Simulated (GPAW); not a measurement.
# NiSn (P6_3/mmc): the Sn K absorption edge, part 2 of 3

Aim: the near-edge shape at the Sn K edge of NiSn (P6_3/mmc), and what the core hole does to it.

GPAW 26.7.0; X-ray absorption from dipole matrix elements to empty bands, plane-wave PAW revPBE.

So far. Step 2 (Ground state of the crystal): The mesh shows no gap, so the system is treated as a metal and the core electron is put at the Fermi level (neutral cell). Step 3 (Spectrum without a core hole, Sn atom 1): Main maxima below 30 eV (height): 14.8 eV (1.08). A K edge sees empty p states on the absorber.

### 5. Spectrum with XCH, Sn atom 1

The holes are 6.5 Å apart. In GPAW the data set carries the hole's charge, so charge=0 means a charged cell and charge=-1 a neutral one. The excited electron is kept in the cell, where it fills the lowest empty states and screens the hole. After the field has converged, empty bands are computed with the density fixed and the dipole matrix elements are summed.

Input file xas.py:

```python
import numpy as np
from ase import Atoms
from ase.parallel import parprint, paropen
from gpaw import GPAW, PW, FermiDirac, Mixer, MixerDif, setup_paths
from gpaw.test import gen
setup_paths.insert(0, '.')
gen('Sn', name='fch1s', xcname='revPBE', corehole=(1, 0, 1), write_xml=True)
from gpaw.mpi import world
world.barrier()

atoms = Atoms('Sn6Ni6',
    cell=[[2.024, 3.50567083, -5.123],
     [2.024, -3.50567083, -5.123],
     [-4.048, 0, -5.123]],
    scaled_positions=[[0.08333333, 0.75, 0.41666667],
     [0.41666667, 0.08333333, 0.75],
     [0.75, 0.41666667, 0.08333333],
     [0.25, 0.58333333, 0.91666667],
     [0.58333333, 0.91666667, 0.25],
     [0.91666667, 0.25, 0.58333333],
     [0.83333333, 0.83333333, 0.83333333],
     [0.16666667, 0.16666667, 0.16666667],
     [0.5, 0.5, 0.5],
     [0, 0, 0],
     [0.33333333, 0.33333333, 0.33333333],
     [0.66666667, 0.66666667, 0.66666667]],
    magmoms=[0.0, 0.0, 0.0, 0.0, 0.0, 0.0, 2.0, 2.0, 2.0, 2.0, 2.0, 2.0],
    pbc=True)
atoms.calc = calc = GPAW(legacy_gpaw=True, mode=PW(430), xc='revPBE', setups={0: 'fch1s'},
    kpts={'size': (5, 5, 5), 'gamma': True}, occupations=FermiDirac(0.1),
    charge=-1, mixer=MixerDif(0.05, 8, 50), maxiter=150,
    convergence={'density': 0.0001}, txt='scf.txt')
energy = atoms.get_potential_energy() + calc.get_reference_energy()
ef = calc.get_fermi_level()
out = dict(energy=energy, fermi=ef, forces=atoms.get_forces().tolist(), magmoms=atoms.get_magnetic_moments().tolist())
parprint(f'all-electron energy {energy:.4f} eV, Fermi level {ef:.4f} eV')
ev = np.array([[calc.get_eigenvalues(k, s) for k in range(len(calc.get_ibz_k_points()))] for s in range(calc.get_number_of_spins())])
out['homo'], out['lumo'], out['counts'] = ev[ev < ef].max(), ev[ev > ef].min(), sorted(set((ev < ef).sum((0, 2)).tolist()))
out['filled'] = (ev[:, 0] < ef).sum(1).tolist()

from ase.units import Ha
from gpaw.xas import dipole_matrix_elements
nb = int(calc.get_number_of_electrons() / 2) + 162
top, nb = nb, nb + 8 + nb // 12
nscf = calc.fixed_density(kpts={'size': (5, 5, 5), 'gamma': True}, nbands=nb,
    convergence={'bands': top, 'eigenstates': 1e-5}, maxiter=60, txt='nscf.txt')
cell = atoms.cell.array
ops = [cell.T @ U.T @ np.linalg.inv(cell.T) for U in nscf.wfs.kd.symmetry.op_scc]
E = np.arange(-6, 34, 0.1)
fwhm = np.interp(E, [4, 25], [8.49, 8.49])
Y, X, zero, highest = 0, 0, 1e9, 1e9
for spin in range(nscf.get_number_of_spins()):
    wfs = nscf.wfs
    A = dipole_matrix_elements(wfs.setups[0])
    eps = np.zeros((wfs.kd.nibzkpts, nb))
    d = np.zeros((3, A.shape[1], wfs.kd.nibzkpts, nb), complex)
    for kpt in wfs.kpt_u:
        if kpt.s == spin and 0 in kpt.P_ani:
            eps[kpt.k] = kpt.eps_n * Ha
            d[:, :, kpt.k] = (kpt.weight * wfs.nspins / 2) ** 0.5 * np.inner(A, kpt.P_ani[0])
    world.sum(eps)
    world.sum(d)
    T = np.einsum('amkn,bmkn->abkn', d, d.conj()).real
    T = sum(np.einsum('ai,ijkn,bj->abkn', R, T, R) for R in ops) / len(ops)
    empty = eps > ef
    zero, highest = min(zero, eps[empty].min()), min(highest, eps[:, top - 1].min())
    lines = [(eps, T, empty)] if spin == 0 else lines + [(eps, T, empty)]
for eps, T, empty in lines:
    f = np.einsum('aakn->akn', T).reshape(3, -1)
    x = eps.ravel() - zero
    w = np.interp(x, E, fwhm) / 2.35482
    g = np.exp(-0.5 * ((E[:, None] - x) / w) ** 2) / (w * (2 * np.pi) ** 0.5)
    Y = Y + (f * empty.ravel()) @ g.T
    X = X + (f * ~empty.ravel()) @ g.T
out.update(E=E.round(2).tolist(), xas=Y.tolist(), xes=X.tolist(), zero=zero, valid=highest - zero, nk=len(eps), nb=nb)
for i in range(0, len(E), 10):
    parprint(f'{E[i]:7.2f}', *(f'{v:10.3e}' for v in Y[:, i]))
import json
with paropen('out.json', 'w') as f:
    json.dump(out, f)
```

Launch:

```
$ OMP_NUM_THREADS=1 mpirun -n 4 gpaw python xas.py
```

Numbers of over 12 decimals in the logs are rounded to 6 here.

The program printed:

```text
Input parameters:
  charge: -1
  convergence: {density: 0.0001}
  kpts: {gamma: True,
         size: (5, 5, 5)}
  maxiter: 150
  mixer: {backend: pulay,
          beta: 0.05,
          method: difference,
          nmaxold: 8,
          weight: 50}
  mode: {ecut: 430.0,
         name: pw}
  occupations: {fixmagmom: False,
                name: fermi-dirac,
                width: 0.1}
  setups: {0: fch1s}
  xc: revPBE

Initialize ...

[... PAW data sets ...]

Reference energy: -1227033.616580  # eV

Spin-polarized calculation.
Initial magnetic moment: 12.000000

[... convergence settings ...]
Symmetries present (total): 1
  [... symmetry matrices ...]

125 k-points: 5 x 5 x 5 Monkhorst-Pack grid
63 k-points in the irreducible part of the Brillouin zone
       k-points in crystal coordinates                weights
   0:     0.00000000    0.00000000    0.00000000          1/125
   1:     0.00000000    0.00000000    0.20000000          2/125
   2:     0.00000000    0.00000000    0.40000000          2/125
   3:     0.00000000    0.20000000   -0.40000000          2/125
   4:     0.00000000    0.20000000   -0.20000000          2/125
   5:     0.00000000    0.20000000    0.00000000          2/125
   6:     0.00000000    0.20000000    0.20000000          2/125
   7:     0.00000000    0.20000000    0.40000000          2/125
   8:     0.00000000    0.40000000   -0.40000000          2/125
   9:     0.00000000    0.40000000   -0.20000000          2/125
          ...
  62:     0.40000000    0.40000000    0.40000000          2/125

Wave functions: Plane wave expansion
  Cutoff energy: 430.000 eV
  Number of coefficients (min, max): 4367, 4446
  Pulay-stress correction: 0.000000 eV/Ang^3 (de/decut=0.000000)
  Using FFTW library
  Wavefunction extrapolation:
    Improved wavefunction reuse through dual PAW basis

Occupation numbers: Fermi-Dirac:
  width: 0.1000  # eV

Eigensolver
   Davidson(niter=2)

Densities:
  Coarse grid: 32*32*32 grid
  Fine grid: 64*64*64 grid
  Total Charge: 0.000000

Density mixing:
  Method: difference
  Backend: pulay
  Linear mixing parameter: 0.05
  old densities: 8
  Width of damping distribution: 1.1
  Damping of long wavelength oscillations: 50

[... Hamiltonian set-up ...]
Number of atoms: 12
Number of atomic orbitals: 126
Number of bands in calculation: 120
Number of valence electrons: 181
Bands to converge: occupied

... initialized

Initializing position-dependent things.

Density initialized from atomic densities
Creating initial wave functions:
  120 bands from LCAO basis set

              Ni

              Ni

              Ni
         Sn        Sn

            Sn
              Nin

        Sn        Sn
              Ni

              Ni

Atomic positions and initial magnetic moments

Positions:
   0 Sn    -0.000000   -2.337114   -6.403750    ( 0.0000,  0.0000,  0.0000)
   1 Sn    -2.024000    1.168557   -6.403750    ( 0.0000,  0.0000,  0.0000)
   2 Sn     2.024000    1.168557   -6.403750    ( 0.0000,  0.0000,  0.0000)
   3 Sn    -2.024000   -1.168557   -8.965250    ( 0.0000,  0.0000,  0.0000)
   4 Sn     2.024000   -1.168557   -8.965250    ( 0.0000,  0.0000,  0.0000)
   5 Sn     0.000000    2.337114   -8.965250    ( 0.0000,  0.0000,  0.0000)
   6 Ni    -0.000000   -0.000000  -12.807500    ( 0.0000,  0.0000,  2.0000)
   7 Ni     0.000000    0.000000   -2.561500    ( 0.0000,  0.0000,  2.0000)
   8 Ni     0.000000    0.000000   -7.684500    ( 0.0000,  0.0000,  2.0000)
   9 Ni     0.000000    0.000000    0.000000    ( 0.0000,  0.0000,  2.0000)
  10 Ni    -0.000000    0.000000   -5.123000    ( 0.0000,  0.0000,  2.0000)
  11 Ni     0.000000   -0.000000  -10.246000    ( 0.0000,  0.0000,  2.0000)

Unit cell:
           periodic     x           y           z      points  spacing
  1. axis:    yes    2.024000    3.505671   -5.123000    32     0.1765
[...]
Dipole moment: (-0.206042, -0.460998, 0.588795) |e|*Ang

Total magnetic moment: (0.000000, 0.000000, -0.009713)
Local magnetic moments:
   0 Sn ( 0.000000,  0.000000, -0.008743)
   1 Sn ( 0.000000,  0.000000,  0.000003)
   2 Sn ( 0.000000,  0.000000,  0.000003)
   3 Sn ( 0.000000,  0.000000,  0.000138)
   4 Sn ( 0.000000,  0.000000,  0.000138)
   5 Sn ( 0.000000,  0.000000,  0.000138)
   6 Ni ( 0.000000,  0.000000, -0.000066)
   7 Ni ( 0.000000,  0.000000, -0.000066)
   8 Ni ( 0.000000,  0.000000, -0.000066)
   9 Ni ( 0.000000,  0.000000, -0.000066)
  10 Ni ( 0.000000,  0.000000, -0.000066)
  11 Ni ( 0.000000,  0.000000, -0.000066)

Energy contributions relative to reference atoms: (reference = -1227033.616580)

Kinetic:        +75.049239
Potential:      -61.629048
External:        +0.000000
XC:            -141.912845
Entropy (-ST):   -0.215448
Local:           +1.064475
SIC:             +0.000000
--------------------------
Free energy:   -127.643628
Extrapolated:  -127.535904

Spin contamination: 0.005019 electrons
Showing only first 2 kpts
                      Up                     Down
 Kpt  Band  Eigenvalues  Occupancy  Eigenvalues  Occupancy
  0    88      7.28300    0.99876      7.27992    0.99880
  0    89      7.33193    0.99799      7.33046    0.99802
  0    90      7.34782    0.99764      7.34708    0.99766
  0    91      7.34782    0.99764      7.34708    0.99766

  1    88      7.30941    0.99839      7.30633    0.99844
  1    89      7.42363    0.99498      7.42292    0.99501
  1    90      7.89498    0.63998      7.89262    0.64540
  1    91      8.09139    0.19960      8.08833    0.20454

Fermi level: 7.95251

No gap
No difference between direct/indirect transitions

Forces in eV/Ang:
  0 Sn   -0.00002   -0.00001    0.00000
  1 Sn   -0.00000    0.00005   -0.00450
  2 Sn    0.00004   -0.00002    0.00450
  3 Sn   -0.00004    0.05432    0.00000
  4 Sn    0.04703   -0.02720   -0.00000
  5 Sn   -0.04699   -0.02713    0.00000
  6 Ni    0.10633    0.08725    0.07488
  7 Ni   -0.12873    0.04846    0.07505
  8 Ni    0.02239   -0.13570    0.07497
  9 Ni   -0.10633    0.08725   -0.07497
 10 Ni   -0.02240   -0.13571   -0.07506
 11 Ni    0.12873    0.04845   -0.07488
Scalar-relativistic atomic revPBE calculation for Sn (Tin, Z=50)
Core hole in 1s state (1s occupation: 1.0)
750 radial gridpoints.
|------------------------------------------------|
|------------------------------------------------|
[... the atom generator's iteration count ...]

Energy contributions:
-------------------------
Kinetic:    +5281.904497
XC:          -148.171366
Potential: -10231.464519
-------------------------
Total:      -5097.731388

state      eigenvalue         ekin         rmax
-----------------------------------------------
1s^1.0 : -1089.556974  1371.039190        0.019
2s^2.0 :  -167.531632   290.787961        0.105
2p^6.0 :  -152.181906   277.686976        0.083
3s^2.0 :   -33.125798    83.737906        0.302
3p^6.0 :   -27.849124    78.243183        0.294
3d^10.0:   -19.318950    71.614592        0.244
4s^2.0 :    -5.701580    22.763521        0.728
4p^6.0 :    -4.049481    19.577003        0.763
4d^10.0:    -1.552414    13.579964        0.846
5s^2.0 :    -0.747548     3.435351        1.890
5p^2.0 :    -0.439441     2.213650        2.257
-----------------------------------------------
(units: Bohr and Hartree)

Generating PAW setup
Kinetic energy of the core from tauc = 5267.827700694741
Cutoffs:
rc(s)=2.270
rc(p)=2.400
rc(d)=2.240
rc(vbar)=2.250
rc(comp)=2.260
rc(nct)=2.400

Kinetic energy of the core states: 5134.806860
Charge: 1.0
Core electrons: 35.0
Valence electrons: 14.0
Pseudo-core charge: 0.217196
Shape function alpha=1.958
Pseudo-electron charge 6.314343
state    eigenvalue         norm
--------------------------------
5s(2) :    -0.747548     1.217605
*s    :     0.252452
5p(2) :    -0.439441     1.046397
*p    :     0.560559
4d(10):    -1.552414     0.156914
*d    :    -0.552414
--------------------------------

Diagonalizing with gridspacing h=0.050

state   all-electron     PAW
-------------------------------
5s:      -0.747548    -0.748280
5p:      -0.439441    -0.440748
4d:      -1.552414    -1.553150
*f:                   -0.029655
-------------------------------
all-electron energy -1227161.1525 eV, Fermi level 7.9525 eV
  -6.00  1.753e-09  1.753e-09  2.215e-09
  -5.00  3.044e-09  3.044e-09  3.851e-09
  -4.00  4.956e-09  4.956e-09  6.275e-09
  -3.00  7.578e-09  7.578e-09  9.591e-09
  -2.00  1.091e-08  1.091e-08  1.377e-08
  -1.00  1.482e-08  1.482e-08  1.860e-08
  -0.00  1.906e-08  1.906e-08  2.369e-08
[...]
31.00  2.835e-08  2.835e-08  2.431e-08
  32.00  2.838e-08  2.838e-08  2.529e-08
  33.00  2.836e-08  2.836e-08  2.654e-08
[key lines of the parts left out:]
Converged after 17 iterations.
```

Wall time 23 min (4 MPI ranks of Arm Neoverse V2, shared host); peak memory 1.7 GiB; 1.6 h of CPU time.

The Sn K spectrum, Sn atom 1, excited-electron core hole (neutral cell) (energy from the lowest empty level; intensity scaled to a mean of 1 over the first 20 eV; polarised curves are means over the symmetry-equivalent atoms):

| E (eV) | isotropic | ε ⊥ c | ε ∥ c |
| --- | --- | --- | --- |
| -2.0 | 0.36 | 0.33 | 0.42 |
| -0.5 | 0.55 | 0.51 | 0.64 |
| 1.0 | 0.76 | 0.71 | 0.86 |
| 2.5 | 0.93 | 0.88 | 1.03 |
| 4.0 | 1.04 | 1.00 | 1.10 |
| 5.5 | 1.08 | 1.07 | 1.08 |
| 7.0 | 1.07 | 1.10 | 1.01 |
| 8.5 | 1.06 | 1.11 | 0.94 |
| 10.0 | 1.05 | 1.11 | 0.91 |
| 11.5 | 1.05 | 1.10 | 0.93 |
| 13.0 | 1.05 | 1.08 | 0.98 |
| 14.5 | 1.04 | 1.05 | 1.02 |
| 16.0 | 1.02 | 1.00 | 1.05 |
| 17.5 | 0.98 | 0.94 | 1.06 |
| 19.0 | 0.95 | 0.90 | 1.04 |
| 20.5 | 0.92 | 0.87 | 1.01 |
| 22.0 | 0.89 | 0.85 | 0.96 |
| 23.5 | 0.86 | 0.85 | 0.89 |
| 25.0 | 0.84 | 0.85 | 0.82 |
| 26.5 | 0.82 | 0.85 | 0.76 |
| 28.0 | 0.81 | 0.85 | 0.72 |
| 29.5 | 0.81 | 0.85 | 0.71 |
| 31.0 | 0.82 | 0.86 | 0.74 |

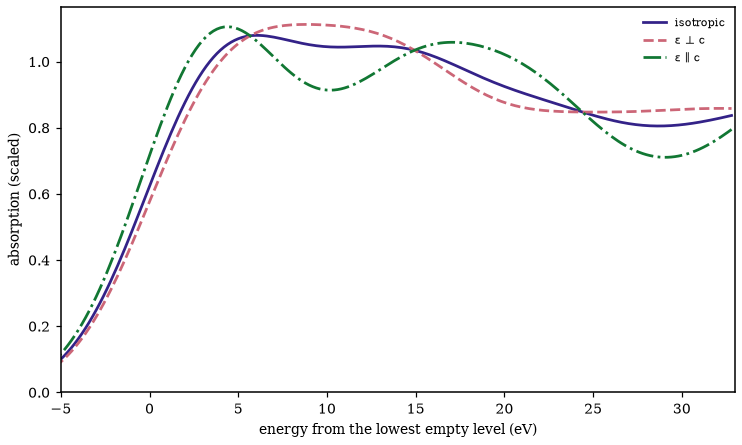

The Sn K edge, Sn atom 1, excited-electron core hole (neutral cell): main maxima at 6.0 eV.

Main maxima below 30 eV (height): 6.0 eV (1.08). 

### 6. Reference energy of the cell

The cell and mesh change for the next run, so it gets a reference energy of its own.

Input file scf.py:

```python
import numpy as np
from ase import Atoms
from ase.parallel import parprint, paropen
from gpaw import GPAW, PW, FermiDirac, Mixer, MixerDif, setup_paths
from gpaw.test import gen
setup_paths.insert(0, '.')
gen('Sn', name='nch1s', xcname='revPBE', corehole=(1, 0, 0), write_xml=True)
from gpaw.mpi import world
world.barrier()

atoms = Atoms('Sn2Ni2',
    cell=[[2.024, -3.50567083, 0],
     [-2.024, -3.50567083, 0],
     [0, 0, -5.123]],
    scaled_positions=[[0.33333333, 0.33333333, 0.25],
     [0.66666667, 0.66666667, 0.75],
     [0, 0, 0.5],
     [0, 0, 0]],
    magmoms=[0.0, 0.0, 2.0, 2.0],
    pbc=True)
atoms.calc = calc = GPAW(legacy_gpaw=True, mode=PW(430), xc='revPBE', setups={0: 'nch1s'},
    kpts={'size': (7, 7, 5), 'gamma': True}, occupations=FermiDirac(0.1),
    charge=0, mixer=MixerDif(0.05, 8, 50), maxiter=150,
    convergence={'density': 0.0001}, txt='scf.txt')
energy = atoms.get_potential_energy() + calc.get_reference_energy()
ef = calc.get_fermi_level()
out = dict(energy=energy, fermi=ef, forces=atoms.get_forces().tolist(), magmoms=atoms.get_magnetic_moments().tolist())
parprint(f'all-electron energy {energy:.4f} eV, Fermi level {ef:.4f} eV')
ev = np.array([[calc.get_eigenvalues(k, s) for k in range(len(calc.get_ibz_k_points()))] for s in range(calc.get_number_of_spins())])
out['homo'], out['lumo'], out['counts'] = ev[ev < ef].max(), ev[ev > ef].min(), sorted(set((ev < ef).sum((0, 2)).tolist()))
out['filled'] = (ev[:, 0] < ef).sum(1).tolist()
import json
with paropen('out.json', 'w') as f:
    json.dump(out, f)
```

Launch:

```
$ OMP_NUM_THREADS=1 mpirun -n 4 gpaw python scf.py
```

The program printed:

```text
Input parameters:
  convergence: {density: 0.0001}
  kpts: {gamma: True,
         size: (7, 7, 5)}
  maxiter: 150
  mixer: {backend: pulay,
          beta: 0.05,
          method: difference,
          nmaxold: 8,
          weight: 50}
  mode: {ecut: 430.0,
         name: pw}
  occupations: {fixmagmom: False,
                name: fermi-dirac,
                width: 0.1}
  setups: {0: nch1s}
  xc: revPBE

[...]
*s    :     0.615259
5p(2) :    -0.133850     1.022673
*p    :     0.866150
4d(10):    -0.949097     0.211733
*d    :     0.050903
--------------------------------

Diagonalizing with gridspacing h=0.050

state   all-electron     PAW
-------------------------------
5s:      -0.384741    -0.385255
5p:      -0.133850    -0.134461
4d:      -0.949097    -0.950003
*f:                    0.061506
-------------------------------
all-electron energy -418800.1992 eV, Fermi level 7.8114 eV
[key lines of the parts left out:]
Converged after 14 iterations.
Dipole moment: (0.000000, -0.000000, -0.000000) |e|*Ang
Free energy:    -22.115618
Fermi level: 7.81135
```

The job ended after 34 s (4 MPI ranks; peak memory 0.29 GiB; 2.2 min of CPU time).

(Continued in part 3 of 3.)

[Banner, clock and machine lines of the logs are left out without a mark of their own.]

[Logs are printed without paths, hosts, clocks, repeated set-up lines and the standing remarks that a program may print on its own settings, such as how far it seeks lower states.]

[Hosts, paths, dates, database ids (printed as entryN), source tags and the programs' standing remarks are cut or masked in the printed files.]

[Lists of maxima count a maximum above −3 eV only where it reaches 4 % of the highest in the window and stands out from its surroundings by 2 % of it (1.5 % where it reaches 55 %); shoulders and weaker maxima are passed over, and of the rest the first, up to two pre-edge ones and the few strongest are named.]
